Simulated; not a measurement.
# PtS2 (model structure): convergence and level of theory in optics

Aim: to see which settings the spectrum of PtS2 (model structure) depends on, and what each costs. The cell was made here by substitution or stacking, whether or not such a phase is known.

Program: an electronic-structure code. Level of theory: DFT, PBE, plane-wave PAW, default files, scalar-relativistic, independent-particle optical response without local fields. Results are calculated unless marked as measured.

## 1. Starting point

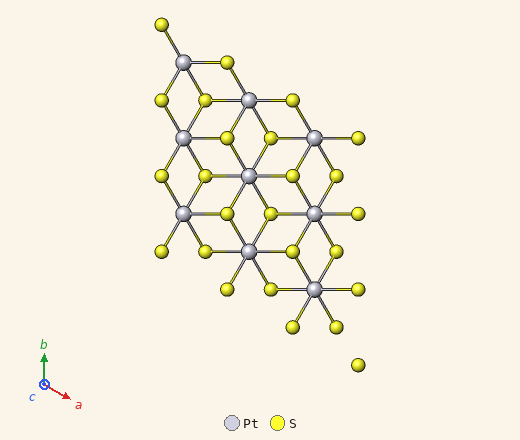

The starting structure, seen from above (platinum light grey, sulfur yellow). 3×3×1 cells are drawn. Bonds to atoms that aren't drawn are left out. Some periodic images of atoms are drawn too.

The cell holds 3 atoms: 1 Pt and 2 S. Cell: a = 3.457 Å, b = 3.457 Å, c = 28.499 Å, α = 90.0°, β = 90.0°, γ = 120.0°. All Se replaced by S in a single layer of PtSe2. Vacuum lies along c. The height across the vacuum is the one that the program set for its solve, not the one typed.

## 2. Relaxation

The structure was built or cut out here, so it is relaxed before any spectrum is computed.

This step: DFT, PBE, plane-wave PAW, default files, scalar-relativistic, relaxation.

File input.yaml:

```yaml
crystal:
  lattice:
    - [3.45658511, 0.0, 0.0]
    - [-1.72829255, 2.99349051, 0.0]
    - [0.0, 0.0, 18.531]
  atoms:
    - { symbol: Pt, position: [0.33333333, 0.66666667, 0.5] }
    - { symbol: S, position: [0.0, 0.0, 0.5633871] }
    - { symbol: S, position: [0.66666667, 0.33333333, 0.4366129] }
  periodic: [true, true, false]
kpoints:
  mp_grid: { grid: [9, 9, 1] }
scf:
  occupations: { method: fermi_dirac, width: 0.05 }
hamiltonian:
  xc: pbe
  pseudopotentials: { kind: paw }
output:
  forces: true
  stress: true
relax:
  f_tol: 0.02
  max_steps: 50
  cell: {}
```

Command:

```console
$ dft run input.yaml --threads 4 --pin off --max-ram 8192MiB --backend cpu --events-out ev --progress --plain --runs-dir out
```

Numbers of over 12 decimals in the logs are rounded to 6 here.

Output:

```text
[...]
F+E_penalty+E_count = -14328.25272208 eV   max|allowed force component| = 1.686e-3 eV/Å   (the final SCF, on the basis selected at the relaxed cell)
  cell:  # Å, volume = 315.4607 Å³
    - [3.575167, -2.9857842277705816e-9, 0]
    - [-1.787583, 3.096185, 0]
    - [0, 0, 28.4985054004]
  atoms:
    - { symbol: Pt, position: [0.333333, 0.666667, 0.325122] }
    - { symbol: S, position: [1.3254868583408437e-18, 6.627434291704201e-19, 0.368221] }
    - { symbol: S, position: [0.666667, 0.333333, 0.282024] }
[key lines of the parts left out:]
SCF converged after 7 iterations
Free energy (F): -14328.252722 eV
Fermi energy:    -5.465817 eV
P = ½ c Tr σ = 0.0090 N/m
```

It took 4 s on 4 threads of Intel Xeon Platinum 8559C (Emerald Rapids), shared host; peak memory 0.63 GiB; 14 s of CPU time.

With the open boundary the program solves in a cell lengthened to 28.5 Å along the normal; volumes below are of that cell.

Step by step:

```tsv
step	energy less that of the first step (eV)	largest force component (eV/Å)	volume (Å³)
1	0.0000	1.8078	294.88
2	-0.2951	0.0897	310.74
3	-0.3000	0.0108	315.34
4	-0.3000	0.0021	315.46
5*	-0.3007	0.0017	315.46
```

Relaxation steps marked * repeat the geometry before them on a plane-wave basis chosen anew for their cell, so energy and pressure can jump there.

The run keeps the 12 symmetry operations that it works with, so distortions that break them were not tested.

```tsv
cell as run	before	after	change
a (Å)	3.457	3.575	+3.4 %
b (Å)	3.457	3.575	+3.4 %
```

The atoms that moved most (Å, along periodic axes as changes of fractional coordinates times the final cell, across vacuum about the mean position):

```tsv
atom	dx	dy	dz	length
S2	0.000	0.000	0.054	0.054
S3	0.000	0.000	-0.054	0.054
```

Final coordinates:

```cif
data_structure
_symmetry_space_group_name_H-M 'P 1'
_symmetry_Int_Tables_number 1
_cell_length_a 3.5752
_cell_length_b 3.5752
_cell_length_c 28.4985
_cell_angle_alpha 90.000
_cell_angle_beta 90.000
_cell_angle_gamma 120.000
_cell_volume 315.46
loop_
_atom_site_label
_atom_site_type_symbol
_atom_site_fract_x
_atom_site_fract_y
_atom_site_fract_z
_atom_site_occupancy
Pt1 Pt 0.33333 0.66667 0.32512 1
S2 S 0.00000 0.00000 0.36822 1
S3 S 0.66667 0.33333 0.28202 1
```

The relaxation ends with a largest force component of 0.0017 eV/Å.

## 3. Spectrum

With the density converged, the vertical transitions are summed over the zone.

This step: DFT, PBE, plane-wave PAW, default files, scalar-relativistic, independent-particle optical response without local fields.

File input.yaml:

```yaml
crystal:
  lattice:
    - [3.5751667523, -3.0e-09, 0.0]
    - [-1.7875833736, 3.0961852317, 0.0]
    - [0.0, 0.0, 17.46]
  atoms:
    - { symbol: Pt, position: [0.3333333333, 0.6666666667, 0.5] }
    - { symbol: S, position: [0.0, 0.0, 0.5703456435] }
    - { symbol: S, position: [0.6666666667, 0.3333333333, 0.4296543565] }
kpoints:
  mp_grid: { grid: [9, 9, 1] }
scf:
  occupations: { method: fixed }
hamiltonian:
  xc: pbe
  pseudopotentials: { kind: paw }
output:
  optics:
    e_range: [0, 20]
    de: 0.05
    sigma: 0.1
    nscf_kmesh: { grid: [15, 15, 1] }
    bands: { spectra_wanted_up_to: 20 }
```

Output:

```text
[...]
Crystal: 3 atoms, lattice volume = 193.271 Å³
Basis set: ecut = 420 eV, 3701 PW (Γ)
Bands: 19, of which v1, the nominal top of the filled ones, is band 15 counted from 1 (14 counted from 0)
[...]
k-points: 12 of 81
[...]
SCF 1 converged in 10 iterations: F = -14328.252679 eV  dr2 = 2.33e-12
[...]
SCF converged after 10 iterations
Free energy (F): -14328.252679 eV
[...]
Fermi energy:    -1.730812 eV
[...]
(head of the table of spectra)
# eps_inf(xx yy zz) = 5.679492 5.679492 3.210132
# eps_inf_bands = all
# eps_inf_summed_bands(xx yy zz) = 5.654268 5.654268 3.184070
# eps_inf_completed(xx yy zz) = 5.679492 5.679492 3.210132
# k_sum = mesh_cells
# eps2_relative_error = 0.0012
# eps_inf_relative_error = 0.0038
# f_sum_n_eff(xx yy zz) = 21.068282 21.068282 20.918631 of n_electrons = 30.000000
# f_sum_n_eff_momentum_only(xx yy zz) = 20.813071 20.813071 20.689696
# n_bands = 75
# n_bands_set_by = photon_energy
# valid_up_to_ev = 26.036982
# evaluated_top_ev = 128.550000
# all_electron_strengths = true
# band_completion = completed
# lanczos_steps = 7
# wanted_up_to_ev = 20.000000
# change_inside_cells = 0.0013 (estimated)
```

The job ended after 11 s (4 threads; peak memory 1.1 GiB; 39 s of CPU time).

This step gave:

```
static polarisability along x                         : 6.502 Å
onset (0.5 % absorbance, or the direct gap if higher) : 1.919 eV
strongest absorbance peak                             : 2.102 eV
peak absorbance                                       : 19.06 %
least direct gap on the mesh                          : 1.919 eV
bands summed                                          : 75
spectra valid up to                                   : 26.04 eV
program's estimate of the k-sum error in Im epsilon   : 0.12 %
electrons in the f-sum                                : 21.07
```

The absorbance of the free sheet, E ∥ x or y has structure finer than the step of the table below, so its rows give means over 1 eV, whole bins alone (the curve runs from 0 to 20 eV). Peaks (eV: height): 2.1: 19.1, 3.0: 15.4, 5.6: 8.82, 7.1: 18.0, 12.2: 14.4, 14.1: 9.92.

The absorbance of the free sheet, E ∥ x or y by photon energy; means over each step:

```tsv
photon energy (eV)	absorbance of the free sheet, E ∥ x or y (%)
1	0
2	9.71
3	13.0
4	9.71
5	4.94
6	7.77
7	15.3
8	9.53
9	5.55
10	6.47
11	9.31
12	13.2
13	10.3
14	8.37
15	6.38
16	4.94
17	3.80
18	3.32
19	2.55
```

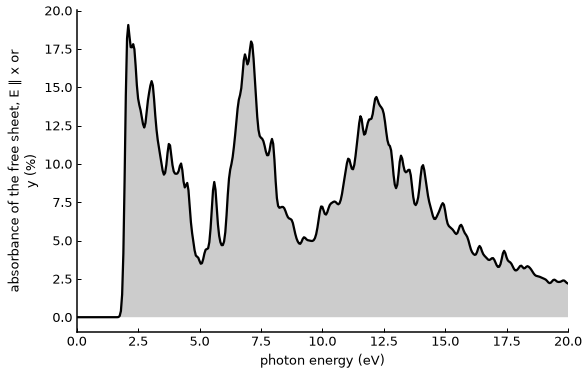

Absorbance of the free sheet, E ∥ x or y against photon energy.

## 4. Functional r2SCAN

r2SCAN is a meta-GGA; through the kinetic-energy density it tends to open gaps somewhat over a GGA.

This step: DFT, r2SCAN, plane-wave PAW, default files, scalar-relativistic, independent-particle optical response without local fields.

input.yaml: that of step 3 with these lines changed.

```diff
@@ -14,3 +14,3 @@
 hamiltonian:
-  xc: pbe
+  xc: r2scan
   pseudopotentials: { kind: paw }
```

Output:

```text
[...]
Crystal: 3 atoms, lattice volume = 193.271 Å³
Basis set: ecut = 500 eV, 4995 PW (Γ), exchange–correlation on 108×108×512 points (64 copies of the dense FFT grid, shifted against one another)
Bands: 19, of which v1, the nominal top of the filled ones, is band 15 counted from 1 (14 counted from 0)
[...]
k-points: 12 of 81
[...]
SCF 1 converged in 10 iterations: F = -14349.711942 eV  dr2 = 2.76e-13
[...]
SCF converged after 10 iterations
Free energy (F): -14349.711942 eV
[...]
Fermi energy:    -2.034408 eV
[...]
(head of the table of spectra)
# eps_inf(xx yy zz) = 5.140670 5.140670 3.016184
# eps_inf_bands = all
# eps_inf_summed_bands(xx yy zz) = 5.114869 5.114869 2.989333
# eps_inf_completed(xx yy zz) = 5.140670 5.140670 3.016184
# k_sum = mesh_cells
# eps2_relative_error = 0.0012
# eps_inf_relative_error = 0.0038
# f_sum_n_eff(xx yy zz) = 21.774891 21.774891 21.570649 of n_electrons = 30.000000
# f_sum_n_eff_momentum_only(xx yy zz) = 19.604592 19.604592 19.469995
# n_bands = 73
# n_bands_set_by = photon_energy
# valid_up_to_ev = 26.468107
# evaluated_top_ev = 131.150000
# all_electron_strengths = true
# band_completion = completed
# lanczos_steps = 8
# wanted_up_to_ev = 20.000000
# change_inside_cells = 0.0010 (estimated)
```

Elapsed: 26 s, on 4 threads; peak memory 1.5 GiB.

This step gave:

```
static polarisability along x                         : 5.753 Å
onset (0.5 % absorbance, or the direct gap if higher) : 2.149 eV
strongest absorbance peak                             : 2.322 eV
peak absorbance                                       : 19.12 %
least direct gap on the mesh                          : 2.149 eV
bands summed                                          : 73
spectra valid up to                                   : 26.47 eV
electrons in the f-sum                                : 21.77
```

The absorbance of the free sheet has structure finer than the step of the table below, so its rows give means over 1 eV, whole bins alone (the curve runs from 0 to 20 eV). Peaks (eV: height): base run 2.1: 19.1, 3.0: 15.4, 5.6: 8.82, 7.1: 18.0, 12.2: 14.4, 14.1: 9.92; functional r2SCAN 2.3: 18.9, 3.3: 16.0, 4.0: 11.6, 5.9: 8.92, 7.5: 18.6, 13.1: 15.2, 14.8: 10.1.

The runs together. The absorbance of the free sheet by photon energy; means over each step:

```tsv
photon energy (eV)	base run (%)	functional r2SCAN (%)
1	0	0
2	9.71	6.08
3	13.0	14.8
4	9.71	10.3
5	4.94	5.92
6	7.77	5.34
7	15.3	12.7
8	9.53	12.7
9	5.55	7.52
10	6.47	5.15
11	9.31	7.33
12	13.2	10.9
13	10.3	13.5
14	8.37	9.54
15	6.38	8.00
16	4.94	6.32
17	3.80	4.72
18	3.32	3.80
19	2.55	3.31
```

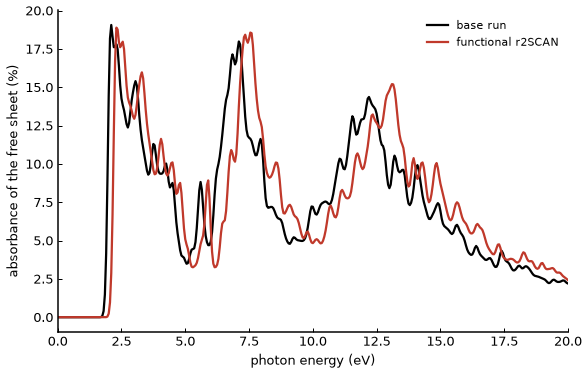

Absorbance of the free sheet, plotted against photon energy.

The static polarisability goes from 6.50 to 5.75 Å, the least direct gap goes from 1.92 to 2.15 eV, the onset goes from 1.92 to 2.15 eV and the strongest peak goes from 2.10 to 2.32 eV, at 2.4 times the base run's time.

## 5. Uniaxial strain, x -2.0 %

How does the response follow a deformation of the cell?

This step: DFT, PBE, plane-wave PAW, default files, scalar-relativistic, independent-particle optical response without local fields.

input.yaml: that of step 4 with these lines changed.

```diff
@@ -2,4 +2,4 @@
   lattice:
-    - [3.5751667523, -3.0e-09, 0.0]
-    - [-1.7875833736, 3.0961852317, 0.0]
+    - [3.5036634172, -3.0e-09, 0.0]
+    - [-1.7518317061, 3.0961852317, 0.0]
     - [0.0, 0.0, 17.46]
@@ -14,3 +14,3 @@
 hamiltonian:
-  xc: r2scan
+  xc: pbe
   pseudopotentials: { kind: paw }
@@ -21,3 +21,3 @@
     sigma: 0.1
-    nscf_kmesh: { grid: [15, 15, 1] }
+    nscf_kmesh: { grid: [16, 16, 1] }
     bands: { spectra_wanted_up_to: 20 }
```

Output:

```text
[...]
Crystal: 3 atoms, lattice volume = 189.406 Å³
Basis set: ecut = 420 eV, 3645 PW (Γ)
Bands: 19, of which v1, the nominal top of the filled ones, is band 15 counted from 1 (14 counted from 0)
[...]
k-points: 25 of 81
[...]
SCF 1 converged in 9 iterations: F = -14328.233239 eV  dr2 = 4.72e-12
[...]
SCF converged after 9 iterations
Free energy (F): -14328.233239 eV
[...]
Fermi energy:    -1.603753 eV
[...]
(head of the table of spectra)
# eps_inf(xx yy zz) = 5.419378 5.788132 3.212883
# eps_inf_bands = all
# eps_inf_summed_bands(xx yy zz) = 5.393973 5.762644 3.186409
# eps_inf_completed(xx yy zz) = 5.419378 5.788132 3.212883
# k_sum = mesh_cells
# eps2_relative_error = 0.0010
# eps_inf_relative_error = 0.0038
# f_sum_n_eff(xx yy zz) = 21.129398 21.112230 20.950744 of n_electrons = 30.000000
# f_sum_n_eff_momentum_only(xx yy zz) = 20.846458 20.839450 20.719355
# n_bands = 74
# n_bands_set_by = photon_energy
# valid_up_to_ev = 26.075163
# evaluated_top_ev = 128.550000
# all_electron_strengths = true
# band_completion = completed
# lanczos_steps = 7
# wanted_up_to_ev = 20.000000
# change_inside_cells = 0.0011 (estimated)
```

Run time: 33 s. Hardware: 4 threads; peak memory 1.5 GiB.

Read-outs, printed or worked out from the files:

| Item | Value |
| --- | --- |
| static polarisability along x | 6.140 Å |
| onset (0.5 % absorbance, or the direct gap if higher) | 1.945 eV |
| strongest absorbance peak | 2.218 eV |
| peak absorbance | 17.08 % |
| least direct gap on the mesh | 1.945 eV |
| bands summed | 74 |
| spectra valid up to | 26.08 eV |
| program's estimate of the k-sum error in Im epsilon | 0.1 % |
| electrons in the f-sum | 21.13 |

The atoms keep their fractional positions in the strained cell; they aren't relaxed.

The static polarisability goes from 6.50 to 6.14 Å, the least direct gap goes from 1.92 to 1.95 eV, the onset goes from 1.92 to 1.95 eV and the strongest peak goes from 2.10 to 2.22 eV, at 3.1 times the base run's time.

## 6. Spin-orbit coupling

Spin-orbit coupling splits p, d and f bands, most on heavy atoms, and doubles the states to solve for.

This step: DFT, PBE, plane-wave PAW, default files, with spin-orbit coupling, independent-particle optical response without local fields.

File input.yaml:

```yaml
crystal:
  lattice:
    - [3.5751667523, -3.0e-09, 0.0]
    - [-1.7875833736, 3.0961852317, 0.0]
    - [0.0, 0.0, 17.46]
  atoms:
    - { symbol: Pt, position: [0.3333333333, 0.6666666667, 0.5] }
    - { symbol: S, position: [0.0, 0.0, 0.5703456435] }
    - { symbol: S, position: [0.6666666667, 0.3333333333, 0.4296543565] }
kpoints:
  mp_grid: { grid: [9, 9, 1] }
scf:
  occupations: { method: fixed }
hamiltonian:
  xc: pbe
  pseudopotentials: { kind: paw_fr }
magnetization:
  noncollinear: true
  spin_orbit: true
output:
  optics:
    e_range: [0, 20]
    de: 0.05
    sigma: 0.1
    nscf_kmesh: { grid: [15, 15, 1] }
    bands: { spectra_wanted_up_to: 20 }
```

Output:

```text
[...]
Crystal: 3 atoms, lattice volume = 193.271 Å³
Basis set: ecut = 420 eV, 3701 PW (Γ)
Bands: 38, of which v1, the nominal top of the filled ones, is band 30 counted from 1 (29 counted from 0)
[...]
k-points: 12 of 81
[...]
SCF 1 converged in 12 iterations: F = -14362.905800 eV  dr2 = 5.58e-13
[...]
SCF converged after 12 iterations
Magnetization: |M| = 0.0000 μB,  M = (+0.0000, +0.0000, +0.0000) μB
[...]
Free energy (F): -14362.905800 eV
[...]
Fermi energy:    -1.637966 eV
[...]
(head of the table of spectra)
# eps_inf(xx yy zz) = 5.548731 5.548731 3.155812
# eps_inf_bands = all
# eps_inf_summed_bands(xx yy zz) = 5.523389 5.523389 3.129579
# eps_inf_completed(xx yy zz) = 5.548731 5.548731 3.155812
# k_sum = mesh_cells
# eps2_relative_error = 0.0010
# eps_inf_relative_error = 0.0038
# f_sum_n_eff(xx yy zz) = 21.052554 21.052554 20.895156 of n_electrons = 30.000000
# f_sum_n_eff_momentum_only(xx yy zz) = 20.853047 20.853047 20.722736
# n_bands = 149
# n_bands_set_by = photon_energy
# valid_up_to_ev = 25.962143
# evaluated_top_ev = 128.450000
# all_electron_strengths = true
# band_completion = completed
# lanczos_steps = 7
# wanted_up_to_ev = 20.000000
# change_inside_cells = 0.0012 (estimated)
```

Wall time 1.9 min (4 threads); peak memory 2.2 GiB.

Read-outs, printed or worked out from the files:

- static polarisability along x: 6.320 Å
- onset (0.5 % absorbance, or the direct gap if higher): 1.844 eV
- strongest absorbance peak: 2.476 eV
- peak absorbance: 16.20 %
- least direct gap on the mesh: 1.844 eV
- bands summed: 149
- spectra valid up to: 25.96 eV
- electrons in the f-sum: 21.05

The absorbance of the free sheet has structure finer than the step of the table below, so its rows give means over 1 eV, whole bins alone (the curve runs from 0 to 20 eV). Peaks (eV: height): base run 2.1: 19.1, 3.0: 15.4, 5.6: 8.82, 7.1: 18.0, 12.2: 14.4, 14.1: 9.92; spin-orbit coupling 2.5: 16.1, 5.5: 8.11, 7.0: 15.7, 7.7: 13.8, 12.3: 13.3, 13.5: 9.92, 14.1: 9.38.

The runs together. Table of absorbance of the free sheet by photon energy; means over each step:

```tsv
photon energy (eV)	base run (%)	spin-orbit coupling (%)
1	0	0
2	9.71	8.71
3	13.0	13.6
4	9.71	9.71
5	4.94	5.76
6	7.77	8.31
7	15.3	13.8
8	9.53	10.5
9	5.55	5.90
10	6.47	6.82
11	9.31	9.62
12	13.2	12.3
13	10.3	10.0
14	8.37	8.35
15	6.38	6.56
16	4.94	4.90
17	3.80	3.84
18	3.32	3.38
19	2.55	2.60
```

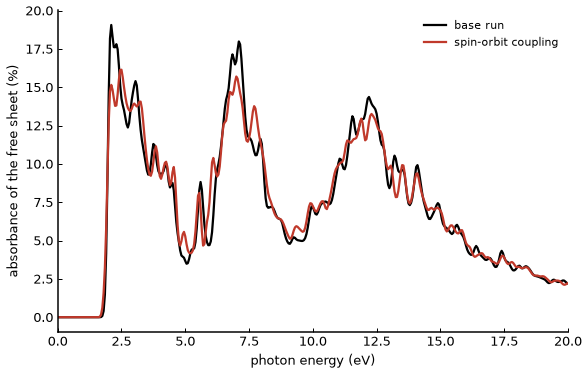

Absorbance of the free sheet against photon energy.

The static polarisability goes from 6.50 to 6.32 Å, the least direct gap goes from 1.92 to 1.84 eV, the onset goes from 1.92 to 1.84 eV and the strongest peak goes from 2.10 to 2.48 eV, at 11 times the base run's time.

[end of part 1 of 2]

[Logs are printed without paths, hosts, clocks, repeated set-up lines and the standing remarks that a program may print on its own settings, such as how far it seeks lower states.]

[Hosts, paths, dates, database ids (printed as entryN), source tags and the programs' standing remarks are cut or masked in the printed files.]
